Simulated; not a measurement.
# C₂ (triplet): from Hartree-Fock to the top rungs, cc-pVDZ

Aim: climb from Hartree-Fock through coupled cluster and multireference methods for C₂ (triplet) at one geometry and basis, and see what each rung misses.

Program: an electronic-structure code, Gaussian basis. Level of theory: cc-pVDZ, core rule «outside noble gas», up to 2 orbitals frozen. These are calculated values, not measurements.

Plan: UHF; CCSD(T) on ROHF; CCSD(T) on UHF; BCCD(T) on ROHF; CISD; CCSDT(Q) on ROHF; CCSDT(Q) on UHF; CISDTQ; CCSDTQ on ROHF; CCSDTQ on UHF; CASSCF and MRCISD+Q, 8 electrons in 8 orbitals; CASSCF and NEVPT2, 8 electrons in 8 orbitals; Full CI.

5 further runs of the same task are left out: 1 for a known fault of the program, 4 set aside as unsound or not needed.

## 1. The geometry

The geometry is a PBE0/def2-TZVP stationary point (not a proven minimum) of the parent state, kept for this charge and spin.

2 atoms, charge 0, spin multiplicity 3.

Atoms are counted from 1 here; the program's logs count them from 0.

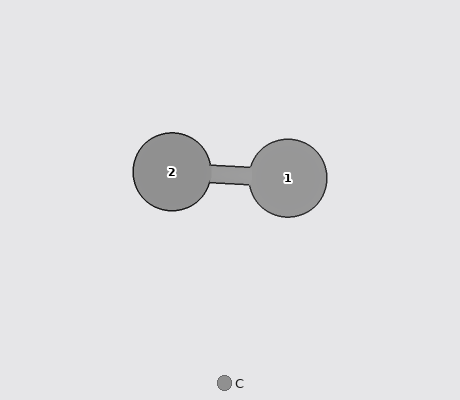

The structure; carbon grey; atoms are numbered from 1 in the order of the file.

In the tables R marks a restricted open-shell determinant and U an unrestricted one; 'valence' is the active space of 8 electrons in 8 orbitals; energies count from the table's Hartree-Fock row.

## 2. UHF

in.yaml reads:

```yaml
crystal:
  periodic: [false, false, false]
  atoms:
    - {symbol: C, position_ang: [0.000000, 0.000000, 0.000000]}
    - {symbol: C, position_ang: [0.000000, 0.000000, 1.246204]}
basis:
  gaussian: {orbitals: cc-pVDZ}
magnetization: {spin_polarized: true, initial_magnetization: 2}
hamiltonian: {xc: hf}
output: {orbitals: {seedname: orbitals}}
```

Launch:

```
$ dft run in.yaml --threads 1 --pin off --events-out ev --progress --plain --max-ram 4096MiB --backend cpu
```

Standard output:

```text
Functional definition: HF
  name "HF"
  cite "Fock, Z. Phys. 61, 126 (1930) doi:10.1007/BF01340294"
  parent pbe
  exchange = exact_x
  correlation = 0
268 factors; integrals over basis functions are off by at most 4.2e-4 eV
mean field evaluation 1: about -2053.4448 eV, gradient 7.0e0 eV
mean field evaluation 2: about -2053.4506 eV, gradient 7.0e0 eV
mean field evaluation 4: about -2053.8427 eV, gradient 3.4e-1 eV
mean field evaluation 8: about -2053.8444 eV, gradient 2.5e-5 eV
mean field evaluation 16: about -2054.1361 eV, gradient 4.4e-1 eV
mean field evaluation 32: about -2053.4448 eV, gradient 7.0e0 eV
mean field evaluation 64: about -2050.2843 eV, gradient 1.7e1 eV
mean field evaluation 96: about -2051.9686 eV, gradient 6.7e0 eV
mean field evaluation 128: about -2054.0949 eV, gradient 2.2e0 eV
mean field evaluation 160: about -2048.5453 eV, gradient 1.3e1 eV
mean field -2054.14224260 eV, -75.4883350680 hartree, gradient 5.7e-6 eV, S^2 2.126464; 9 other end points of the search recorded, 0 dependent functions left out
reference -2054.14224260 eV, -75.4883350680 hartree; 7, 5 occupied and 21, 23 virtual orbitals, 268 factors
Total energy: -2054.14224260 eV, -75.4883350680 hartree
```

Wall time 0.46 s (1 thread of AMD EPYC 7R13, shared host).

From the report: ⟨S²⟩ of the determinant 2.126 (pure triplet: 2.00).

## 3. CCSD(T) on ROHF

in.yaml reads:

```yaml
crystal:
  periodic: [false, false, false]
  atoms:
    - {symbol: C, position_ang: [0.000000, 0.000000, 0.000000]}
    - {symbol: C, position_ang: [0.000000, 0.000000, 1.246204]}
basis:
  gaussian: {orbitals: cc-pVDZ}
magnetization: {spin_polarized: false, initial_magnetization: 2}
correlation: {method: ccsd_t, electrons: outside_noble_gas}
```

Same command.

Standard output (excerpt; [...] marks lines left out):

```text
Functional definition: HF
  name "HF"
  cite "Fock, Z. Phys. 61, 126 (1930) doi:10.1007/BF01340294"
  parent pbe
[...]
268 factors; integrals over basis functions are off by at most 4.2e-4 eV
[...]
mean field -2053.92196129 eV, -75.4802398790 hartree, gradient 1.5e-6 eV, S^2 2.000000; 16 other end points of the search recorded, 0 dependent functions left out
[...]
determinant -2053.92196129 eV, -75.4802398790 hartree, with singles and doubles -2059.92084051 eV, -75.7006946243 hartree
determinant -2053.90702740 eV, -75.4796910686 hartree, with singles and doubles -2058.99667055 eV, -75.6667320045 hartree
determinant -2053.66854280 eV, -75.4709269214 hartree, with singles and doubles -2059.95019676 eV, -75.7017734465 hartree
determinant -2052.91031796 eV, -75.4430626724 hartree, with singles and doubles -2059.04077665 eV, -75.6683528738 hartree
determinant -2050.64237585 eV, -75.3597173371 hartree, with singles and doubles -2057.40444717 eV, -75.6082188749 hartree
determinant -2053.92196129 eV, -75.4802398790 hartree, with singles and doubles -2059.94383177 eV, -75.7015395373 hartree
determinant -2053.66854280 eV, -75.4709269214 hartree, with singles and doubles -2059.95059326 eV, -75.7017880176 hartree
2 core orbitals not correlated: weight in the atoms' cores, before any rotation towards them, 1.000 or more for the frozen orbitals, at most 0.000 for the correlated occupied ones
reference -2053.66854280 eV, -75.4709269214 hartree; 5, 3 occupied and 21, 23 virtual orbitals, 268 factors
second order -5.72368486 eV of doubles, -0.11527096 eV of singles
cycle   1  -5.93101281 eV  change   -3.9e-1 eV  update   7.2e-2
[...]
cycle  10  -6.28205066 eV  change   -2.0e-6 eV  update   4.5e-6
perturbative correction -0.33006855 eV, -0.0121297956 hartree
WARN: these amplitudes may be one of several solutions (largest doubles amplitude 0.13, level shift 1.49 eV)
Total energy: -2060.28066202 eV, -75.7139178207 hartree
```

Wall time 1.9 s (1 thread of AMD EPYC 7R13, shared host).

From the report: correlation -6.6121 eV; T1 0.020; largest double amplitude 0.13. The report flags that the cluster equations may have other roots.

## 4. CCSD(T) on UHF

in.yaml, as its differences from that of step 3:

```diff
@@ -7,3 +7,3 @@
   gaussian: {orbitals: cc-pVDZ}
-magnetization: {spin_polarized: false, initial_magnetization: 2}
+magnetization: {spin_polarized: true, initial_magnetization: 2}
 correlation: {method: ccsd_t, electrons: outside_noble_gas}
```

Same command.

Standard output (excerpt; [...] marks lines left out):

```text
Functional definition: HF
  name "HF"
  cite "Fock, Z. Phys. 61, 126 (1930) doi:10.1007/BF01340294"
  parent pbe
[...]
268 factors; integrals over basis functions are off by at most 4.2e-4 eV
[...]
mean field -2054.14224260 eV, -75.4883350680 hartree, gradient 1.1e-6 eV, S^2 2.126464; 21 other end points of the search recorded, 0 dependent functions left out
determinant -2054.14224260 eV, -75.4883350680 hartree, with singles and doubles -2059.86799840 eV, -75.6987527124 hartree
determinant -2054.14167767 eV, -75.4883143073 hartree, with singles and doubles -2059.60741127 eV, -75.6891763122 hartree
determinant -2054.03626723 eV, -75.4844405448 hartree, with singles and doubles -2059.88380137 eV, -75.6993334608 hartree
determinant -2053.98994948 eV, -75.4827383991 hartree, with singles and doubles -2058.99932824 eV, -75.6668296728 hartree
[...]
determinant -2054.14167767 eV, -75.4883143073 hartree, with singles and doubles -2059.92860346 eV, -75.7009799073 hartree
determinant -2054.03626723 eV, -75.4844405448 hartree, with singles and doubles -2059.94473511 eV, -75.7015727347 hartree
determinant -2053.84442503 eV, -75.4773904743 hartree, with singles and doubles -2059.96154808 eV, -75.7021905998 hartree
2 core orbitals not correlated: weight in the atoms' cores, before any rotation towards them, 1.000 or more for the frozen orbitals, at most 0.000 for the correlated occupied ones
reference -2053.84442503 eV, -75.4773904743 hartree; 5, 3 occupied and 21, 23 virtual orbitals, 268 factors
second order -5.54772300 eV of doubles, -0.00000000 eV of singles
cycle   1  -5.76679665 eV  change   -3.3e-1 eV  update   7.5e-2
[...]
cycle  10  -6.11712331 eV  change   -1.3e-6 eV  update   3.5e-6
perturbative correction -0.32030487 eV, -0.0117709869 hartree
WARN: these amplitudes may be one of several solutions (largest doubles amplitude 0.12, level shift 0.55 eV)
Total energy: -2060.28185322 eV, -75.7139615966 hartree
```

It took 2.1 s on 1 thread of AMD EPYC 7R13, shared host.

From the report: ⟨S²⟩ of the determinant 2.012 (pure triplet: 2.00); correlation -6.4374 eV; T1 0.018; largest double amplitude 0.12. The report flags that the cluster equations may have other roots.

## 5. BCCD(T) on ROHF

in.yaml reads:

```yaml
crystal:
  periodic: [false, false, false]
  atoms:
    - {symbol: C, position_ang: [0.000000, 0.000000, 0.000000]}
    - {symbol: C, position_ang: [0.000000, 0.000000, 1.246204]}
basis:
  gaussian: {orbitals: cc-pVDZ}
magnetization: {spin_polarized: false, initial_magnetization: 2}
correlation: {method: bccd_t, electrons: outside_noble_gas}
```

Launched as before.

Standard output (excerpt; [...] marks lines left out):

```text
Functional definition: HF
  name "HF"
  cite "Fock, Z. Phys. 61, 126 (1930) doi:10.1007/BF01340294"
  parent pbe
[...]
268 factors; integrals over basis functions are off by at most 4.2e-4 eV
[...]
mean field -2053.92196129 eV, -75.4802398790 hartree, gradient 1.5e-6 eV, S^2 2.000000; 16 other end points of the search recorded, 0 dependent functions left out
[...]
determinant -2053.92196129 eV, -75.4802398790 hartree, with singles and doubles -2059.92084051 eV, -75.7006946243 hartree
determinant -2053.90702740 eV, -75.4796910686 hartree, with singles and doubles -2058.99667055 eV, -75.6667320045 hartree
determinant -2053.66854280 eV, -75.4709269214 hartree, with singles and doubles -2059.95019676 eV, -75.7017734465 hartree
determinant -2052.91031796 eV, -75.4430626724 hartree, with singles and doubles -2059.04077665 eV, -75.6683528738 hartree
determinant -2050.64237585 eV, -75.3597173371 hartree, with singles and doubles -2057.40444717 eV, -75.6082188749 hartree
determinant -2053.92196129 eV, -75.4802398790 hartree, with singles and doubles -2059.94383177 eV, -75.7015395373 hartree
determinant -2053.66854280 eV, -75.4709269214 hartree, with singles and doubles -2059.95059326 eV, -75.7017880176 hartree
2 core orbitals not correlated: weight in the atoms' cores, before any rotation towards them, 1.000 or more for the frozen orbitals, at most 0.000 for the correlated occupied ones
reference -2053.66854280 eV, -75.4709269214 hartree; 5, 3 occupied and 21, 23 virtual orbitals, 268 factors
second order -5.72368486 eV of doubles, -0.11527096 eV of singles
cycle   1  -6.26427537 eV  change    1.8e-2 eV  update   4.7e-3
[...]
cycle   7  -6.26556004 eV  change    1.8e-7 eV  update   6.2e-6
perturbative correction -0.34391264 eV, -0.0126385564 hartree
WARN: these amplitudes may be one of several solutions (largest doubles amplitude 0.12, level shift 1.49 eV)
Total energy: -2060.27801548 eV, -75.7138205622 hartree
```

Wall time 2.1 s (1 thread of AMD EPYC 7R13, shared host).

From the report: correlation -6.6095 eV; largest double amplitude 0.12. The report flags that the cluster equations may have other roots.

## 6. CISD

in.yaml, as its differences from that of step 5:

```diff
@@ -8,2 +8,2 @@
 magnetization: {spin_polarized: false, initial_magnetization: 2}
-correlation: {method: bccd_t, electrons: outside_noble_gas}
+correlation: {active_space: {ras: {orbitals: [3, 2, 21], electrons: 8, max_holes: 2, max_particles: 2}, fixed_orbitals: true}}
```

Launched as before.

Standard output:

```text
Functional definition: HF
  name "HF"
  cite "Fock, Z. Phys. 61, 126 (1930) doi:10.1007/BF01340294"
  parent pbe
  exchange = exact_x
  correlation = 0
268 factors; integrals over basis functions are off by at most 4.2e-4 eV
mean field evaluation 1: about -2053.4027 eV, gradient 7.1e0 eV
mean field evaluation 2: about -2053.4083 eV, gradient 7.1e0 eV
mean field evaluation 4: about -2053.6671 eV, gradient 4.9e-1 eV
mean field evaluation 8: about -2053.6685 eV, gradient 1.1e-4 eV
mean field evaluation 16: about -2053.6685 eV, gradient 1.3e-5 eV
mean field evaluation 32: about -2053.9220 eV, gradient 1.8e-6 eV
mean field evaluation 64: about -2052.3584 eV, gradient 1.0e1 eV
mean field evaluation 96: about -2053.9145 eV, gradient 2.3e-1 eV
mean field evaluation 128: about -2053.9220 eV, gradient 1.8e-6 eV
mean field -2053.92196129 eV, -75.4802398790 hartree, gradient 1.5e-6 eV, S^2 2.000000; 14 other end points of the search recorded, 0 dependent functions left out
reference -2053.92196129 eV, -75.4802398790 hartree; 7, 5 occupied and 21, 23 virtual orbitals, 268 factors
state -2059.48706027 eV, -75.6847534946 hartree
Total energy: -2059.48706027 eV, -75.6847534946 hartree
```

Run time: 1.6 s. Hardware: 1 thread of AMD EPYC 7R13, shared host.

From the report: 9,568 determinants.

## 7. CCSDT(Q) on ROHF

in.yaml, as its differences from that of step 6:

```diff
@@ -8,2 +8,2 @@
 magnetization: {spin_polarized: false, initial_magnetization: 2}
-correlation: {active_space: {ras: {orbitals: [3, 2, 21], electrons: 8, max_holes: 2, max_particles: 2}, fixed_orbitals: true}}
+correlation: {method: ccsdt_q, electrons: outside_noble_gas}
```

Launched as before.

Standard output (excerpt; [...] marks lines left out):

```text
Functional definition: HF
  name "HF"
  cite "Fock, Z. Phys. 61, 126 (1930) doi:10.1007/BF01340294"
  parent pbe
[...]
497 factors; integrals over basis functions are off by at most 1.6e-7 eV
[...]
mean field -2053.92198745 eV, -75.4802408405 hartree, gradient 1.6e-6 eV, S^2 2.000000; 16 other end points of the search recorded, 0 dependent functions left out
[...]
determinant -2053.92198745 eV, -75.4802408405 hartree, with singles and doubles -2059.92087849 eV, -75.7006960201 hartree
determinant -2053.90705040 eV, -75.4796919138 hartree, with singles and doubles -2058.99670927 eV, -75.6667334275 hartree
determinant -2053.66856795 eV, -75.4709278456 hartree, with singles and doubles -2059.95023528 eV, -75.7017748622 hartree
determinant -2052.91034830 eV, -75.4430637874 hartree, with singles and doubles -2059.04080597 eV, -75.6683539514 hartree
determinant -2050.64240549 eV, -75.3597184263 hartree, with singles and doubles -2057.40448187 eV, -75.6082201498 hartree
determinant -2053.92198745 eV, -75.4802408405 hartree, with singles and doubles -2059.94387164 eV, -75.7015410027 hartree
determinant -2053.66856795 eV, -75.4709278456 hartree, with singles and doubles -2059.95063239 eV, -75.7017894557 hartree
2 core orbitals not correlated: weight in the atoms' cores, before any rotation towards them, 1.000 or more for the frozen orbitals, at most 0.000 for the correlated occupied ones
reference -2053.66856795 eV, -75.4709278456 hartree; 5, 3 occupied and 21, 23 virtual orbitals, 497 factors
second order -5.72370350 eV of doubles, -0.11527133 eV of singles
cycle   1  -5.93102893 eV  change   -3.9e-1 eV  update   8.6e-2
[...]
cycle  16  -6.64111286 eV  change   -7.3e-7 eV  update   3.9e-7
perturbative correction -0.04090558 eV, -0.0015032524 hartree
WARN: these amplitudes may be one of several solutions (largest doubles amplitude 0.14, level shift 1.49 eV)
Total energy: -2060.35058639 eV, -75.7164874939 hartree
```

It took 9 s on 1 thread of AMD EPYC 7R13, shared host.

From the report: correlation -6.6820 eV; T1 0.019; largest double amplitude 0.14. The report flags that the cluster equations may have other roots.

## 8. CCSDT(Q) on UHF

in.yaml, as its differences from that of step 7:

```diff
@@ -7,3 +7,3 @@
   gaussian: {orbitals: cc-pVDZ}
-magnetization: {spin_polarized: false, initial_magnetization: 2}
+magnetization: {spin_polarized: true, initial_magnetization: 2}
 correlation: {method: ccsdt_q, electrons: outside_noble_gas}
```

Launched as before.

Standard output (excerpt; [...] marks lines left out):

```text
Functional definition: HF
  name "HF"
  cite "Fock, Z. Phys. 61, 126 (1930) doi:10.1007/BF01340294"
  parent pbe
[...]
497 factors; integrals over basis functions are off by at most 1.6e-7 eV
[...]
mean field -2054.14226916 eV, -75.4883360439 hartree, gradient 2.3e-6 eV, S^2 2.126464; 21 other end points of the search recorded, 0 dependent functions left out
determinant -2054.14226916 eV, -75.4883360439 hartree, with singles and doubles -2059.86803595 eV, -75.6987540923 hartree
determinant -2054.14170209 eV, -75.4883152044 hartree, with singles and doubles -2059.60746600 eV, -75.6891783234 hartree
determinant -2054.03629327 eV, -75.4844415020 hartree, with singles and doubles -2059.88384493 eV, -75.6993350617 hartree
determinant -2053.98997239 eV, -75.4827392411 hartree, with singles and doubles -2058.99936719 eV, -75.6668311042 hartree
[...]
determinant -2054.14170209 eV, -75.4883152044 hartree, with singles and doubles -2059.92864486 eV, -75.7009814289 hartree
determinant -2054.03629327 eV, -75.4844415020 hartree, with singles and doubles -2059.94477269 eV, -75.7015741157 hartree
determinant -2053.84445148 eV, -75.4773914462 hartree, with singles and doubles -2059.96158760 eV, -75.7021920522 hartree
[...]
2 core orbitals not correlated: weight in the atoms' cores, before any rotation towards them, 1.000 or more for the frozen orbitals, at most 0.000 for the correlated occupied ones
reference -2053.84445148 eV, -75.4773914462 hartree; 5, 3 occupied and 21, 23 virtual orbitals, 497 factors
second order -5.54774039 eV of doubles, -0.00000000 eV of singles
cycle   1  -5.76681101 eV  change   -3.3e-1 eV  update   8.9e-2
[...]
cycle  17  -6.46755502 eV  change   -9.8e-8 eV  update   1.5e-7
perturbative correction -0.03908023 eV, -0.0014361720 hartree
WARN: these amplitudes may be one of several solutions (largest doubles amplitude 0.14, level shift 0.55 eV)
Total energy: -2060.35108673 eV, -75.7165058813 hartree
```

It took 7.5 s on 1 thread of AMD EPYC 7R13, shared host.

From the report: ⟨S²⟩ of the determinant 2.012 (pure triplet: 2.00); correlation -6.5066 eV; T1 0.018; largest double amplitude 0.14. The report flags that the cluster equations may have other roots.

## 9. CISDTQ

in.yaml reads:

```yaml
crystal:
  periodic: [false, false, false]
  atoms:
    - {symbol: C, position_ang: [0.000000, 0.000000, 0.000000]}
    - {symbol: C, position_ang: [0.000000, 0.000000, 1.246204]}
basis:
  gaussian: {orbitals: cc-pVDZ}
magnetization: {spin_polarized: false, initial_magnetization: 2}
correlation: {active_space: {ras: {orbitals: [3, 2, 21], electrons: 8, max_holes: 4, max_particles: 4}, fixed_orbitals: true}}
```

Launched as before.

Standard output:

```text
Functional definition: HF
  name "HF"
  cite "Fock, Z. Phys. 61, 126 (1930) doi:10.1007/BF01340294"
  parent pbe
  exchange = exact_x
  correlation = 0
268 factors; integrals over basis functions are off by at most 4.2e-4 eV
mean field evaluation 1: about -2053.4027 eV, gradient 7.1e0 eV
mean field evaluation 2: about -2053.4083 eV, gradient 7.1e0 eV
mean field evaluation 4: about -2053.6671 eV, gradient 4.9e-1 eV
mean field evaluation 8: about -2053.6685 eV, gradient 1.1e-4 eV
mean field evaluation 16: about -2053.6685 eV, gradient 1.3e-5 eV
mean field evaluation 32: about -2053.9220 eV, gradient 1.8e-6 eV
mean field evaluation 64: about -2052.3584 eV, gradient 1.0e1 eV
mean field evaluation 96: about -2053.9145 eV, gradient 2.3e-1 eV
mean field evaluation 128: about -2053.9220 eV, gradient 1.8e-6 eV
mean field -2053.92196129 eV, -75.4802398790 hartree, gradient 1.5e-6 eV, S^2 2.000000; 14 other end points of the search recorded, 0 dependent functions left out
reference -2053.92196129 eV, -75.4802398790 hartree; 7, 5 occupied and 21, 23 virtual orbitals, 268 factors
state -2060.32677548 eV, -75.7156124592 hartree
Total energy: -2060.32677548 eV, -75.7156124592 hartree
```

Wall time 19 s (1 thread of AMD EPYC 7R13, shared host); peak memory 0.29 GiB.

From the report: 1,835,816 determinants.

## 10. CCSDTQ on ROHF

in.yaml, as its differences from that of step 9:

```diff
@@ -8,2 +8,2 @@
 magnetization: {spin_polarized: false, initial_magnetization: 2}
-correlation: {active_space: {ras: {orbitals: [3, 2, 21], electrons: 8, max_holes: 4, max_particles: 4}, fixed_orbitals: true}}
+correlation: {method: ccsdtq, electrons: outside_noble_gas}
```

Launch:

```
$ dft run in.yaml --threads 2 --pin off --events-out ev --progress --plain --max-ram 24576MiB --backend cuda --devices 0, --max-vram 18GiB
```

Standard output (excerpt; [...] marks lines left out):

```text
Functional definition: HF
  name "HF"
  cite "Fock, Z. Phys. 61, 126 (1930) doi:10.1007/BF01340294"
  parent pbe
[...]
497 factors; integrals over basis functions are off by at most 1.6e-7 eV
[...]
mean field -2053.92198745 eV, -75.4802408405 hartree, gradient 1.5e-6 eV, S^2 2.000000; 16 other end points of the search recorded, 0 dependent functions left out
[...]
determinant -2053.92198745 eV, -75.4802408405 hartree, with singles and doubles -2059.92087541 eV, -75.7006959068 hartree
determinant -2053.90705040 eV, -75.4796919138 hartree, with singles and doubles -2058.99670831 eV, -75.6667333922 hartree
determinant -2053.66856795 eV, -75.4709278456 hartree, with singles and doubles -2059.95023613 eV, -75.7017748933 hartree
determinant -2052.91034830 eV, -75.4430637874 hartree, with singles and doubles -2059.04080606 eV, -75.6683539548 hartree
determinant -2050.64240549 eV, -75.3597184263 hartree, with singles and doubles -2057.40448082 eV, -75.6082201113 hartree
determinant -2053.92198745 eV, -75.4802408405 hartree, with singles and doubles -2059.94386907 eV, -75.7015409084 hartree
determinant -2053.66856795 eV, -75.4709278456 hartree, with singles and doubles -2059.95063291 eV, -75.7017894746 hartree
[...]
2 core orbitals not correlated: weight in the atoms' cores, before any rotation towards them, 1.000 or more for the frozen orbitals, at most 0.000 for the correlated occupied ones
reference -2053.66856795 eV, -75.4709278456 hartree; 5, 3 occupied and 21, 23 virtual orbitals, 497 factors
second order -5.72370346 eV of doubles, -0.11527132 eV of singles
cycle   1  -5.93103127 eV  change   -3.9e-1 eV  update   8.6e-2
[...]
cycle  19  -6.68140831 eV  change    2.4e-7 eV  update   2.9e-7
WARN: these amplitudes may be one of several solutions (largest doubles amplitude 0.15, level shift 1.49 eV)
Total energy: -2060.34997626 eV, -75.7164650720 hartree
```

Run time: 31 s. Hardware: 1 × H100 (card shared with other runs) with 2 threads of AMD EPYC 7R13, shared host; peak host memory 0.83 GiB.

From the report: correlation -6.6814 eV; T1 0.019; largest double amplitude 0.15. The report flags that the cluster equations may have other roots.

(Continued in part 2 of 2.)
